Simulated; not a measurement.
**Debugging a many-body input for LaRhO3 (Pnma)**

What is wrong with this input for LaRhO3 (Pnma)?

Program: an electronic-structure code. Level of theory: G0W0 on LDA, plane waves, PAW. Results are calculated unless marked as measured.

**1. The structure**

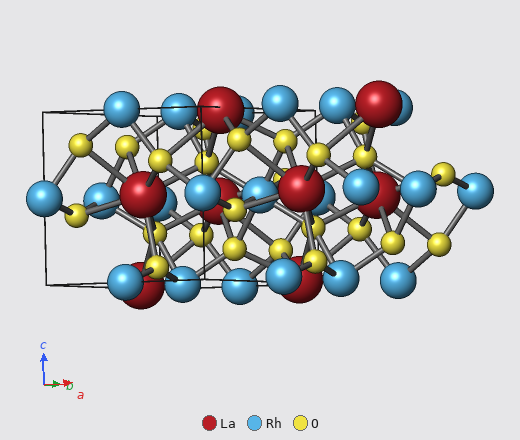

The cell as given, slightly off an axis (lanthanum red, rhodium blue, oxygen yellow). 2×1×1 cells are drawn. Some periodic images of atoms are drawn too.

The cell and positions come from the Crystallography Open Database and are kept as given unless a step says otherwise. Spin-orbit coupling is left out unless a step names it. The default PAW set here is soft_2. Its files were made with PBE.

**2. First try**

The input, input.yaml:

```yaml
crystal:
  lattice:
    - [5.7005, 0.0, 0.0]
    - [0.0, 7.8968, 0.0]
    - [0.0, 0.0, 5.5242]
  atoms:
    - { symbol: La, position: [0.44296, 0.25, 0.51397] }
    - { symbol: La, position: [0.05704, 0.75, 0.01397] }
    - { symbol: La, position: [0.94296, 0.25, 0.98603] }
    - { symbol: La, position: [0.55704, 0.75, 0.48603] }
    - { symbol: Rh, position: [0.0, 0.0, 0.5] }
    - { symbol: Rh, position: [0.5, 0.0, 0.0] }
    - { symbol: Rh, position: [0.5, 0.5, 0.0] }
    - { symbol: Rh, position: [0.0, 0.5, 0.5] }
    - { symbol: O, position: [0.2022, 0.0475, 0.803] }
    - { symbol: O, position: [0.2978, 0.9525, 0.303] }
    - { symbol: O, position: [0.7022, 0.4525, 0.697] }
    - { symbol: O, position: [0.7978, 0.5475, 0.197] }
    - { symbol: O, position: [0.7978, 0.9525, 0.197] }
    - { symbol: O, position: [0.7022, 0.0475, 0.697] }
    - { symbol: O, position: [0.2978, 0.5475, 0.303] }
    - { symbol: O, position: [0.2022, 0.4525, 0.803] }
    - { symbol: O, position: [0.0204, 0.25, 0.4082] }
    - { symbol: O, position: [0.4796, 0.75, 0.9082] }
    - { symbol: O, position: [0.5204, 0.25, 0.0918] }
    - { symbol: O, position: [0.9796, 0.75, 0.5918] }
kpoints:
  mp_grid: { grid: [2, 2, 2] }
hamiltonian:
  xc: lda
scf:
  occupations: { method: fixed }
gw:
  n_empty_bands: 2
  ecut_chi: 80
  qp_bands: [v4, c4]
  qp_kpoints: band_edges
  screening: { model: contour_deformation }
```

On the command line:

```bash
dft run input.yaml --threads 24 --pin off --max-ram 82944MiB --backend cuda --events-out ev --progress --plain --runs-dir out --devices 1 --max-vram 78GiB
```

Numbers of over 12 decimals in the logs are rounded to 6 here.

Log:

```text
Error: invalid value for `gw.qp_bands`: [v4, c4] must end among the 94 bands that are solved (gw.n_empty_bands), of which c2 is the highest
```

Run time: 0.11 s. Hardware: 24 threads of Arm Neoverse V2, shared host; peak memory 0.053 GiB.

Q: What is the fault?

The program refused the input before any cycle.

The program's message: “Error: invalid value for `gw.qp_bands`: [v4, c4] must end among the 94 bands that are solved (gw.n_empty_bands), of which c2 is the highest”

The fault: two empty bands. The screening and the self-energy are sums over empty states, and two bands hold almost none of them; where the cut also splits a degenerate level, the program refuses for that.

**3. A better input**

Now the one-shot GW correction: screening in the RPA, then the self-energy of the levels asked for.

Edit input.yaml of step 2 so:

```diff
@@ -33,4 +33,4 @@
 gw:
-  n_empty_bands: 2
-  ecut_chi: 80
+  n_empty_bands: 153
+  ecut_chi: 42
   qp_bands: [v4, c4]
```

Log:

```text
GPUs: using 1 of 1 available (devices: 1).
[...]
Crystal: 20 atoms, lattice volume = 248.676 Å³
Basis set: ecut = 420 eV, 4875 PW (Γ)
Bands: 112, of which v1, the nominal top of the filled ones, is band 92 counted from 1 (91 counted from 0)
Symmetry: 8 space group operations
[...]
k-points: 8
[...]
SCF iter   1: F=—  HF=-56096.789886 eV  |F-HF|=—  |Δ(HF+E_count)|=         —  Δρ=1.88e-2  dr2=7.38e-1  ethr=1.77e-3  ⟨swp⟩=4.0  Hψ=2765  notcnv=0  defer=132
[...]
SCF iter   9: F=-56096.607289 eV  HF=-56096.607289 eV  |F-HF|=2.80e-9  |Δ(HF+E_count)|=   1.15e-8  Δρ=1.37e-6  dr2=6.51e-9  ethr=5.43e-11  ⟨swp⟩=14.1  Hψ=3531  notcnv=0
SCF 1 converged in 9 iterations: F = -56096.607289 eV  dr2 = 6.51e-9
[...]
NSCF: frozen V_eff on 8 k-points
[...]
SCF converged after 9 iterations
[...]
1    93     14.4903   -21.7691    -3.2082   -26.4332  0.6982    16.0392    15.9463  root
     1    94     14.4903   -21.7691    -3.2082   -26.4332  0.6982    16.0392    15.9463  root
     1    95     15.5481   -20.6841    -4.1164   -26.4554  0.6502    17.0828    17.2031  root ?
     1    96     15.5481   -20.6841    -4.1164   -26.4554  0.6502    17.0828    17.2031  root ?
     2    89     13.3531   -29.7760     4.9033   -25.5422  0.6882    14.0046    14.0225  root
[...]
3    93     15.4980   -20.3610    -4.2328   -26.3194  0.6568    17.0995    17.2237  root ?
     3    94     15.4980   -20.3610    -4.2328   -26.3194  0.6568    17.0995    17.2237  root ?
     3    95     15.5421   -20.6321    -4.0876   -26.3788  0.6560    17.0876    17.2012  root ?
     3    96     15.5421   -20.6321    -4.0876   -26.3788  0.6560    17.0876    17.2012  root ?
[...]
7    93     14.5005   -21.3898    -3.4688   -26.3579  0.6935    16.0689    15.9998  root
     7    94     14.5005   -21.3898    -3.4688   -26.3579  0.6935    16.0689    15.9998  root
     7    95     14.5005   -21.3898    -3.4688   -26.3579  0.6935    16.0689    15.9998  root
     7    96     14.5005   -21.3898    -3.4688   -26.3579  0.6935    16.0689    15.9998  root
```

Run time: 4.4 s. Hardware: 1 × NVIDIA GB200 (shared by 2 runs) with 24 threads; peak memory 1.5 GiB.

This step gave:

```yaml
bands_summed: 245
rpa_eps_infinity_on_this_mesh_eigenvalues: 7.606, 8.127, 8.656
plane_waves_in_the_screening_matrix: 147
q_points_in_the_mesh: 8
g0w0_gap_on_the_mesh: 1.154 eV
k_of_the_valence_top: 0, 0, 0
k_of_the_conduction_bottom: 0, 0, 0
starting_gap_on_the_mesh: 0.5396 eV
z_at_the_valence_top: 0.6930
z_at_the_conduction_bottom: 0.6953
least_direct_g0w0_gap_on_the_computed_points: 1.154 eV
```

The gap on the mesh goes from 0.54 eV to 1.15 eV, a correction of +0.61 eV. Between the two edge states, bare exchange in place of the xc potential would open the gap by 7.22 eV, and correlation takes back 6.61 eV.

**4. Summary of results**

```yaml
first_try: refused after 0.11 s
better_run: G0W0 gap on the mesh 1.15 eV (2×2×2 mesh, 153 empty bands, screening to 42 eV)
```

In words: The second run differs in: empty bands and screening cutoff (eV). Bands and cutoff are finite, so the gap is not at the basis limit. The miss can reach some tenths of an eV and take either sign; the mesh is an error of its own. The 2×2×2 mesh is coarse for this cell (its supercell is 11 Å along the shortest edge). The RPA ε∞ on it, from the LDA start, is 7.61, 8.13 and 8.66; such meshes misread the long-range screening, most where the gap is narrow. Empty 4f levels lie among the conduction bands. Their place in the start is unsure; it enters the screening, and the edge itself where they lie low. The runs have no spin polarisation. For a closed low-spin shell that is the natural state; where a d or f shell is open it is a constraint, and the gap is then not the crystal's own. With d states at the gap, one-shot GW leans hard on its start. The many-body steps are scalar-relativistic: spin-orbit coupling is not in them.

[Paths, hosts, dates, memory and timing lines, banners, echoed tables and standing remarks are left out of the program output.]

[Logs are printed without paths, hosts, clocks, repeated set-up lines and the standing remarks that a program may print on its own settings, such as how far it seeks lower states.]

[Runs of the session that timed out or met a known fault of the program may be left out.]

[Cells called generated may have been cut or substituted from an entry of the Crystallography Open Database or the Materials Project.]

[Hosts, paths, dates, database ids (printed as entryN), source tags and the programs' standing remarks are cut or masked in the printed files.]
